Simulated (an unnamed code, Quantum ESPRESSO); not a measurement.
# Lattice dynamics of AlN (F-43m) in two programs, part 2 of 4

Aim: the phonon dispersion of AlN (F-43m), checked by a second program.

Quantum ESPRESSO 7.5; DFT PBE, scalar-relativistic, plane waves, GBRV ultrasoft pseudopotentials.

So far. Step 2 (A probe with smearing): A gap of 3.3 eV opens on this mesh, so the crystal is taken as an insulator; the start stands at 5.4 GPa. Step 4 (Self-consistent run for the response): The cell stands at 0.11 GPa, close enough for phonons. The relaxed cell has a = 4.406 Å (conventional setting).

## 5. Phonons on a q mesh

Linear response treats each wavevector in the unit cell, with no supercell; the 4×4×4 mesh fixes the range of the force constants to be had.

ph.in reads:

```
phonons
&inputph
   prefix = 'x'
   outdir = './tmp'
   fildyn = 'x.dyn'
   tr2_ph = 1.0d-18
   epsil = .true.
   ldisp = .true.
   nq1 = 4
   nq2 = 4
   nq3 = 4
/
```

The run is started by

```sh
$ OMP_NUM_THREADS=1 mpirun -n 2 ph.x -nk 2 -in ph.in > ph.out
```

Numbers of over 12 decimals in the logs are rounded to 6 here.

The log of the run:

```text
[banners, grids, parts of the stress and lines that vanish by symmetry left out]
[banner, memory and clock lines left out]
Program PHONON v.7.5

[...]
Exchange-correlation= PBE
                           (   1   4   3   4   0   0   0)
[...]
(   8 q-points):
[...]
kinetic-energy cut-off    =      45.0000  Ry
     charge density cut-off    =     270.0000  Ry
     convergence threshold     =      1.0E-18
[...]
Exchange-correlation= PBE
                           (   1   4   3   4   0   0   0)
[...]
q = (   0.0000000   0.0000000   0.0000000 )
     25 Sym.Ops. (with q -> -q+G )
     G cutoff =  474.0648  (  10849 G-vectors)     FFT grid: ( 32, 32, 32)
     G cutoff =  316.0432  (   5961 G-vectors)  smooth grid: ( 25, 25, 25)
     number of k points=    29
[...]
Mode symmetry, T_d (-43m)  point group:
[...]
Dielectric constant
[...]
End of electric fields calculation
          Dielectric constant in cartesian axis
          (       4.648125511      -0.000000000      -0.000000000 )
          (      -0.000000000       4.648125511      -0.000000000 )
          (      -0.000000000       0.000000000       4.648125511 )
          Effective charges (d Force / dE) in cartesian axis without acoustic sum rule applied (asr)
           atom    1  Al    Mean Z*:        2.55337
      Ex  (        2.55337        0.00000       -0.00000 )
      Ey  (       -0.00000        2.55337       -0.00000 )
      Ez  (        0.00000       -0.00000        2.55337 )
           atom    2  N     Mean Z*:       -2.55853
      Ex  (       -2.55853        0.00000        0.00000 )
      Ey  (       -0.00000       -2.55853        0.00000 )
      Ez  (        0.00000        0.00000       -2.55853 )
          Effective charges Sum: Mean:       -0.00516
[...]
Effective charges (d Force / dE) in cartesian axis with asr applied:
           atom    1  Al    Mean Z*:        2.55595
[...]
atom    2  N     Mean Z*:       -2.55595
[...]
Representation #   1 modes #   1   2   3
[...]
End of self-consistent calculation
     Convergence has been achieved
     Representation #   2 modes #   4   5   6
[...]
End of self-consistent calculation
     Convergence has been achieved
[...]
Dielectric constant in cartesian axis
          (       4.648125511      -0.000000000      -0.000000000 )
          (      -0.000000000       4.648125511      -0.000000000 )
          (      -0.000000000       0.000000000       4.648125511 )
          Effective charges (d Force / dE) in cartesian axis without acoustic sum rule applied (asr)
           atom    1  Al    Mean Z*:        2.55337
      Ex  (        2.55337        0.00000       -0.00000 )
      Ey  (       -0.00000        2.55337       -0.00000 )
      Ez  (        0.00000       -0.00000        2.55337 )
           atom    2  N     Mean Z*:       -2.55853
      Ex  (       -2.55853        0.00000        0.00000 )
      Ey  (       -0.00000       -2.55853        0.00000 )
      Ez  (        0.00000        0.00000       -2.55853 )
          Effective charges Sum: Mean:       -0.00516
[...]
Effective charges (d Force / dE) in cartesian axis with asr applied:
           atom    1  Al    Mean Z*:        2.55595
[...]
atom    2  N     Mean Z*:       -2.55595
[...]
Effective charges (d P / du) in cartesian axis
[...]
q = (    0.000000000   0.000000000   0.000000000 )
[...]
freq (    1) =      -0.179584 [THz] =      -5.990294 [cm-1]
     freq (    2) =      -0.179584 [THz] =      -5.990294 [cm-1]
     freq (    3) =      -0.179584 [THz] =      -5.990294 [cm-1]
     freq (    4) =      19.075217 [THz] =     636.280747 [cm-1]
     freq (    5) =      19.075217 [THz] =     636.280747 [cm-1]
     freq (    6) =      19.075217 [THz] =     636.280747 [cm-1]
[...]
Mode symmetry, T_d (-43m)  point group:
     freq (   1-   3) =         -6.0  [cm-1]   --> T_2  G_15 P_4   I+R
     freq (   4-   6) =        636.3  [cm-1]   --> T_2  G_15 P_4   I+R
[...]
Mode symmetry, C_3v (3m)   point group:
[...]
Representation #   1 mode #   1
[...]
End of self-consistent calculation
     Convergence has been achieved
     Representation #   2 mode #   2
[...]
End of self-consistent calculation
     Convergence has been achieved
     Representation #   3 modes #   3   4
[...]
Convergence has been achieved
     Representation #   4 modes #   5   6
[...]
Convergence has been achieved
[...]
q = (   -0.250000000   0.250000000  -0.250000000 )
[...]
freq (    1) =       4.870415 [THz] =     162.459563 [cm-1]
     freq (    2) =       4.870415 [THz] =     162.459563 [cm-1]
     freq (    3) =      10.743661 [THz] =     358.369970 [cm-1]
     freq (    4) =      18.954157 [THz] =     632.242613 [cm-1]
     freq (    5) =      18.954157 [THz] =     632.242613 [cm-1]
     freq (    6) =      24.410955 [THz] =     814.261797 [cm-1]
[...]
Mode symmetry, C_3v (3m)   point group:
     freq (   1-   2) =        162.5  [cm-1]   --> E    L_3
     freq (   3-   3) =        358.4  [cm-1]   --> A_1  L_1
     freq (   4-   5) =        632.2  [cm-1]   --> E    L_3
     freq (   6-   6) =        814.3  [cm-1]   --> A_1  L_1
[...]
Mode symmetry, C_3v (3m)   point group:
[...]
Representation #   1 mode #   1
[...]
Convergence has been achieved
     Representation #   2 mode #   2
[...]
Convergence has been achieved
     Representation #   3 modes #   3   4
[...]
Convergence has been achieved
     Representation #   4 modes #   5   6
[...]
Convergence has been achieved
[...]
q = (    0.500000000  -0.500000000   0.500000000 )
[...]
freq (    1) =       6.744429 [THz] =     224.969944 [cm-1]
     freq (    2) =       6.744429 [THz] =     224.969944 [cm-1]
[...]
Mode symmetry, C_3v (3m)   point group:
     freq (   1-   2) =        225.0  [cm-1]   --> E    L_3
     freq (   3-   3) =        564.3  [cm-1]   --> A_1  L_1
     freq (   4-   5) =        626.9  [cm-1]   --> E    L_3
     freq (   6-   6) =        709.5  [cm-1]   --> A_1  L_1
[...]
Mode symmetry, C_2v (mm2)  point group:
[...]
Convergence has been achieved
[...]
Convergence has been achieved
[...]
Convergence has been achieved
[...]
Convergence has been achieved
[...]
q = (    0.000000000   0.500000000   0.000000000 )
[...]
Mode symmetry, C_2v (mm2)  point group:
     freq (   1-   1) =        242.4  [cm-1]   --> B_1  D_3  S_3
     freq (   2-   2) =        242.4  [cm-1]   --> B_2  D_4  S_4
     freq (   3-   3) =        342.7  [cm-1]   --> A_1  D_1  S_1
     freq (   4-   4) =        640.6  [cm-1]   --> B_1  D_3  S_3
     freq (   5-   5) =        640.6  [cm-1]   --> B_2  D_4  S_4
     freq (   6-   6) =        816.3  [cm-1]   --> A_1  D_1  S_1
[...]
Mode symmetry, C_s (m)     point group:
[...]
q = (    0.750000000  -0.250000000   0.750000000 )
[...]
Mode symmetry, C_s (m)     point group:
     freq (   1-   1) =        289.8  [cm-1]   --> A''
     freq (   2-   2) =        354.8  [cm-1]   --> A'
     freq (   3-   3) =        495.3  [cm-1]   --> A'
     freq (   4-   4) =        633.9  [cm-1]   --> A''
     freq (   5-   5) =        656.6  [cm-1]   --> A'
     freq (   6-   6) =        720.0  [cm-1]   --> A'
[...]
Mode symmetry, C_s (m)     point group:
[...]
q = (    0.500000000   0.000000000   0.500000000 )
[...]
Mode symmetry, C_s (m)     point group:
     freq (   1-   1) =        238.1  [cm-1]   --> A''
     freq (   2-   2) =        352.3  [cm-1]   --> A'
     freq (   3-   3) =        445.6  [cm-1]   --> A'
     freq (   4-   4) =        624.7  [cm-1]   --> A''
     freq (   5-   5) =        662.2  [cm-1]   --> A'
     freq (   6-   6) =        744.4  [cm-1]   --> A'
[...]
Mode symmetry, D_2d (-42m) point group:
[...]
Representation #   3 modes #   3   4
[...]
Convergence has been achieved
     Representation #   4 modes #   5   6
[...]
Convergence has been achieved
[...]
q = (    0.000000000  -1.000000000   0.000000000 )
[...]
freq (    5) =      19.209918 [THz] =     640.773894 [cm-1]
     freq (    6) =      20.880299 [THz] =     696.491801 [cm-1]
[...]
Mode symmetry, D_2d (-42m) point group:
     freq (   1-   2) =        331.3  [cm-1]   --> E    X_5  W_3
     freq (   3-   3) =        573.9  [cm-1]   --> B_2  X_3  W_2
     freq (   4-   5) =        640.8  [cm-1]   --> E    X_5  W_3
     freq (   6-   6) =        696.5  [cm-1]   --> A_1  X_1  W_1
[...]
Mode symmetry, S_4 (-4)    point group:
[...]
Convergence has been achieved
[...]
Convergence has been achieved
[...]
Convergence has been achieved
[...]
Convergence has been achieved
     Representation #   5 mode #   5
[...]
End of self-consistent calculation
     Convergence has been achieved
     Representation #   6 mode #   6
[...]
End of self-consistent calculation
     Convergence has been achieved
[...]
q = (   -0.500000000  -1.000000000   0.000000000 )
[...]
freq (    1) =      10.856087 [THz] =     362.120068 [cm-1]
     freq (    2) =      12.229387 [THz] =     407.928425 [cm-1]
     freq (    3) =      14.871324 [THz] =     496.053983 [cm-1]
     freq (    4) =      19.158063 [THz] =     639.044199 [cm-1]
     freq (    5) =      19.357804 [THz] =     645.706849 [cm-1]
     freq (    6) =      20.968724 [THz] =     699.441335 [cm-1]
[...]
Mode symmetry, S_4 (-4)    point group:
     freq (   1-   1) =        362.1  [cm-1]   --> B    W_3
     freq (   2-   2) =        407.9  [cm-1]   --> E    W_4
     freq (   3-   3) =        496.1  [cm-1]   --> E*   W_2
     freq (   4-   4) =        639.0  [cm-1]   --> A    W_1
     freq (   5-   5) =        645.7  [cm-1]   --> E    W_4
     freq (   6-   6) =        699.4  [cm-1]   --> B    W_3
```

Read from the output:

```
miss of the charge sum rule                                        : 0.005160 e
largest acoustic frequency at the zone centre before the sum rule  : -5.99 cm⁻¹
highest optical zone-centre mode (no LO-TO term)                   : 636.3 cm⁻¹
lowest optical zone-centre mode                                    : 636.3 cm⁻¹
mean high-frequency dielectric constant                            : 4.648
largest Born charge in size (third of the trace)                   : 2.558 e
lowest mode on the q mesh (acoustic ones at the zone centre apart) : 162.5 cm⁻¹
```

Frequencies (cm⁻¹) at each irreducible wavevector; negative means imaginary. Frequencies by wavevector:

```csv
q (fractions),star,mode 1,mode 2,mode 3,mode 4,mode 5,mode 6
0 0 0,1,-5.99,-5.99,-5.99,636.3,636.3,636.3
0 0 0.25,8,162.5,162.5,358.4,632.2,632.2,814.3
0 0 -0.5,4,225,225,564.2,626.9,626.9,709.5
0 0.25 0.25,6,242.4,242.4,342.7,640.6,640.6,816.2
0 0.25 -0.5,24,289.8,354.8,495.3,633.9,656.6,720
0 0.25 -0.25,12,238.1,352.3,445.6,624.7,662.2,744.4
0 -0.5 -0.5,3,331.3,331.3,573.9,640.8,640.8,696.5
0.25 -0.5 -0.25,6,362.1,407.9,496.1,639,645.7,699.4
```

Born charge (rows field, columns displacement), before the sum rule (e), principal values of the symmetric part by kind of site:

```csv
atom,atoms with these values,low,middle,high,mean
Al1,1,2.55,2.55,2.55,2.55
N2,1,-2.56,-2.56,-2.56,-2.56
```

In full for N2:

```
-2.56  0.00  0.00
 0.00 -2.56  0.00
 0.00  0.00 -2.56
```

High-frequency dielectric tensor:

```
4.65 0.00 0.00
0.00 4.65 0.00
0.00 0.00 4.65
```

The acoustic modes at Γ come out as far as 6.0 cm⁻¹ from zero, where they should vanish, a small numerical error; the Born charges miss their sum rule by 0.0052 e, which is good.

## 6. Fourier transform to real space

The dynamical matrices of the mesh are Fourier-transformed to force constants in real space, after the long-range dipole part is taken out.

q2r.in reads:

```
&input
   fildyn = 'x.dyn'
   zasr = 'crystal'
   flfrc = 'x.fc'
/
```

The run is started by

```sh
$ q2r.x < q2r.in > q2r.out
```

The log of the run:

```text
[banners, grids, parts of the stress and lines that vanish by symmetry left out]
[banner, memory and clock lines left out]
Program Q2R v.7.5

  reading grid info from file x.dyn0

  reading force constants from file x.dyn1
 macroscopic fields = T
   4.64813  -0.00000  -0.00000
  -0.00000   4.64813   0.00000
[...]
na=            1
[...]
na=            2
[...]
-0.00000  -2.55853   0.00000
   0.00000   0.00000  -2.55853
  Norm of the difference between old and new effective charges:    0.00632455
  alpha Ewald:    1.755795
  nqs=            1
 q=   0.00000000  0.00000000  0.00000000
  reading force constants from file x.dyn2
  alpha Ewald:    1.755795
  nqs=            8
 q=  -0.25000000  0.25000000 -0.25000000
[...]
reading force constants from file x.dyn7
  alpha Ewald:    1.755795
  nqs=            3
[...]
reading force constants from file x.dyn8
  alpha Ewald:    1.755795
  nqs=            6
[...]
q=   0.00000000 -0.50000000 -1.00000000
 q=   0.00000000  0.50000000 -1.00000000

      q-space grid ok, #points =   64

      fft-check success (sum of imaginary terms < 10^-12)
```

## 7. Dispersion

From the force constants any wavevector is cheap; points of the mesh come back as solved, but for the sum rule and, in polar crystals, the LO-TO term at Γ; the rest is interpolation.

matdyn.in reads:

```
&input
   asr = 'crystal'
   flfrc = 'x.fc'
   flfrq = 'x.freq'
   flvec = 'x.modes'
   q_in_band_form = .true.
   q_in_cryst_coord = .true.
/
8
  0.0000000   0.0000000   0.0000000  12  ! GAMMA
 -0.0000000   0.5000000   0.5000000  12  ! X
 -0.0000000   0.6250000   0.3750000   1  ! U
 -0.3750000   0.3750000   0.0000000  12  ! K
  0.0000000   0.0000000   0.0000000  12  ! GAMMA
 -0.0000000   0.5000000   0.0000000  12  ! L
 -0.2500000   0.5000000   0.2500000  12  ! W
 -0.0000000   0.5000000   0.5000000   1  ! X
```

The run is started by

```sh
$ matdyn.x -in matdyn.in > matdyn.out
```

The log of the run:

```text
[banner, memory and clock lines left out]
Program MATDYN v.7.5

 mass for atomic type   1 not given; uses mass from file x.fc
 mass for atomic type   2 not given; uses mass from file x.fc
 Norm of the difference between old and new effective charges:    6.382e-17

 Norm of the difference between old and new force-constants:   1.71145e-05
```

This step gave:

| Item | Value |
| --- | --- |
| lowest frequency on the path | 0 cm⁻¹ |

Matdyn.x, sum rule crystal. The phonon branches at the labelled points (cm⁻¹):

```csv
point,branch 1,branch 2,branch 3,branch 4,branch 5,branch 6
Γ,0,0,0,636,636,869
X,331,331,574,641,641,696
U,309,406,518,633,650,704
jump to K,309,406,518,633,650,704
Γ,0,0,0,636,636,869
L,225,225,564,627,627,710
W,362,408,496,639,646,699
X,331,331,574,641,641,696
```

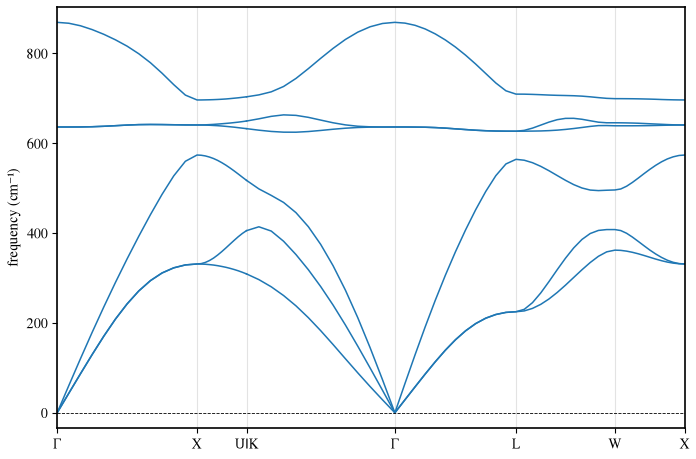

Phonon branches along the path.

All branches are real along the path.

## 8. Sums over the zone

Sums over the zone need many more wavevectors than were solved, so the interpolation is sampled on a dense mesh.

matdyn.in reads:

```
&input
   asr = 'crystal'
   flfrc = 'x.fc'
   dos = .true.
   fldos = 'x.dos'
   nk1 = 18
   nk2 = 18
   nk3 = 18
   deltaE = 1.0
/
```

The run is started by

```sh
$ matdyn.x -in matdyn.in > matdyn.out
```

The log of the run:

```text
[banner, memory and clock lines left out]
Program MATDYN v.7.5

 mass for atomic type   1 not given; uses mass from file x.fc
 mass for atomic type   2 not given; uses mass from file x.fc
 Norm of the difference between old and new effective charges:    6.382e-17

 Norm of the difference between old and new force-constants:   1.71145e-05
```

This step gave:

* share of modes beyond 3i cm⁻¹ on the dense interpolated mesh: 0
* zero-point energy per atom: 94.67 meV
* heat capacity at 300 K: 15.48 J/(mol atoms K)
* vibrational entropy at 300 K: 10.59 J/(mol atoms K)

The phonon density of states has structure finer than the step of the table below, so its rows give means over 50 cm⁻¹, whole bins alone (the curve runs from 0 to 870 cm⁻¹). Peaks (cm⁻¹: height): total 330.0: 0.0139, 500.0: 0.0146, 635.0: 0.0813, 710.0: 0.0264; Al 330.0: 0.0111, 500.0: 0.0134, 635.0: 0.0217; N 635.0: 0.0596, 655.0: 0.0436, 710.0: 0.0241.

Tetrahedra. Table of phonon density of states by wavenumber; means over each step; values in 1/cm⁻¹/cell:

```csv
wavenumber (cm⁻¹),total,Al,N
50,1.7e-4,1.2e-4,5.7e-5
100,8.2e-4,5.5e-4,2.7e-4
150,0.00198,0.00135,6.3e-4
200,0.00459,0.00322,0.00137
250,0.00967,0.00704,0.00263
300,0.0120,0.00923,0.00275
350,0.00962,0.00775,0.00187
400,0.00594,0.00481,0.00113
450,0.00363,0.00280,8.3e-4
500,0.00945,0.00848,9.7e-4
550,0.00213,0.00199,1.3e-4
600,9.7e-4,2.7e-4,6.9e-4
650,0.0388,0.00884,0.0300
700,0.00922,8.9e-4,0.00833
750,0.00613,0.00119,0.00494
800,0.00337,9.7e-4,0.00240
```

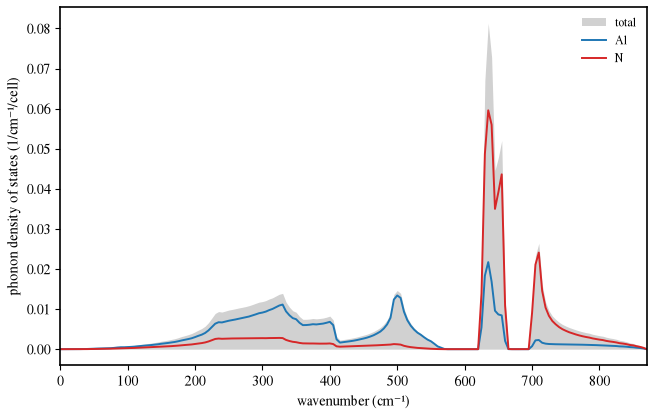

Phonon density of states, plotted against wavenumber.

Harmonic thermodynamic functions per atom, summed over the density of states scaled to three modes an atom; melting is ignored. Thermodynamic functions:

```csv
T (K),F_vib (meV/atom),S (J/mol-atom/K),C_V (J/mol-atom/K)
0,94.67,0,0
50,94.65,0.128,0.44
100,94.38,1.124,3.035
200,91.17,5.394,10.09
300,82.89,10.59,15.48
400,69.32,15.53,18.71
500,50.9,19.93,20.62
600,28.2,23.8,21.8
700,1.73,27.22,22.57
800,-28.09,30.27,23.09
900,-60.91,33.01,23.46
1000,-96.43,35.5,23.73
```

At 300 K the heat capacity has reached 62 % of the Dulong-Petit value.

## 9. Modes with the sum rule

A rigid shift of the crystal must cost nothing, but grids and finite bases break this; the acoustic sum rule is imposed before the matrix is diagonalised again. With Born charges the intensities follow, and the static dielectric tensor.

dynmat.in reads:

```
&input
   fildyn = 'x.dyn1'
   asr = 'simple'
   fileig = 'dynmat.eig'
   lperm = .true.
/
```

The run is started by

```sh
$ dynmat.x -in dynmat.in > dynmat.out
```

The log of the run:

```text
[banner, memory and clock lines left out]
Program DYNMAT v.7.5

     Reading Dynamical Matrix from file x.dyn1
     ...Force constants read
     ...epsilon and Z* read
     A direction for q was not specified:TO-LO splitting will be absent

     Polarizability (A^3 units)
     multiply by 0.451255 for Clausius-Mossotti correction
         6.206600   -0.000000   -0.000000
        -0.000000    6.206600    0.000000
        -0.000000   -0.000000    6.206600

     IR activities are in (D/A)^2/amu units

# mode   [cm-1]    [THz]      IR
    1     -0.00   -0.0000    0.0000
    2      0.00    0.0000    0.0000
    3      0.00    0.0000    0.0000
    4    636.30   19.0758   16.3465
    5    636.30   19.0758   16.3465
    6    636.30   19.0758   16.3465

Electronic dielectric permittivity tensor (relative, adimensional)
         4.648126   -0.000000   -0.000000
        -0.000000    4.648126    0.000000
        -0.000000   -0.000000    4.648126

 ... with zone-center polar mode contributions
         8.675830   -0.000000    0.000000
        -0.000000    8.675830    0.000000
         0.000000    0.000000    8.675830
```

Numbers from this step:

```yaml
mean_static_dielectric_constant: 8.676
```

Unit eigenvectors of the mass-weighted matrix after the sum rule; no LO-TO term. Modes at Γ, with each element's share of the kinetic energy:

```csv
mode,frequency (cm⁻¹),symmetry,Al %,N %
1,0.0,acoustic,66,34
2,0.0,acoustic,66,34
3,0.0,acoustic,66,34
4,636.3,T2,34,66
5,636.3,T2,34,66
6,636.3,T2,34,66
```

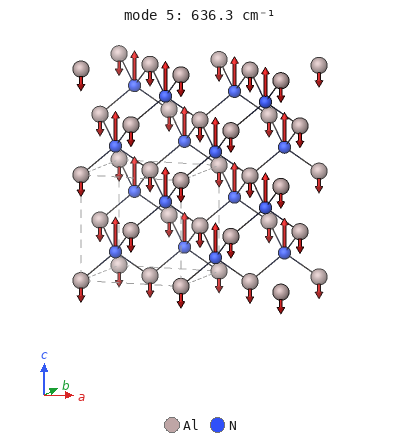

Displacement patterns of mode 5 at Γ; arrows are exaggerated. Bonds to atoms that aren't drawn are left out. 2×1×2 conventional cells are drawn. Some periodic images of atoms are drawn too.

Degenerate modes summed, no LO-TO term. Lines of the infrared spectrum (strongest = 100):

```csv
position (cm⁻¹),lines merged,label,"IR intensity, relative"
636,3,T2,100
```

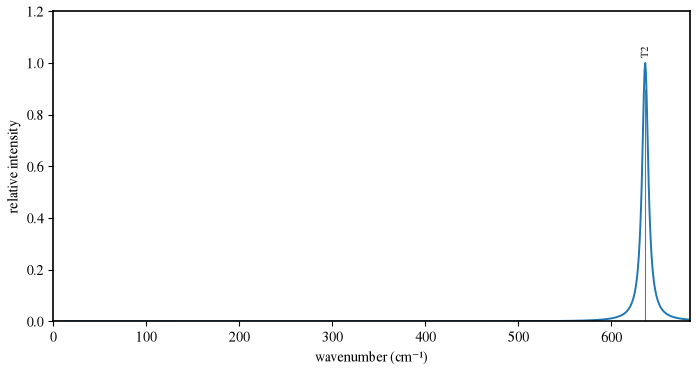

The infrared spectrum, broadened with Lorentzians of width 8 cm⁻¹; bars mark the lines.

Static dielectric tensor (ions relaxed, fixed cell):

```
8.68 0.00 0.00
0.00 8.68 0.00
0.00 0.00 8.68
```

The rule moves no optical mode by more than 0.1 cm⁻¹.

(Part 2 of 4 ends here.)

[Host names and launcher messages were left out of these logs when they were recorded.]

[Logs are printed without paths, hosts, clocks, repeated set-up lines and the standing remarks that a program may print on its own settings, such as how far it seeks lower states.]

[Hosts, paths, dates, database ids (printed as entryN), source tags and the programs' standing remarks are cut or masked in the printed files.]
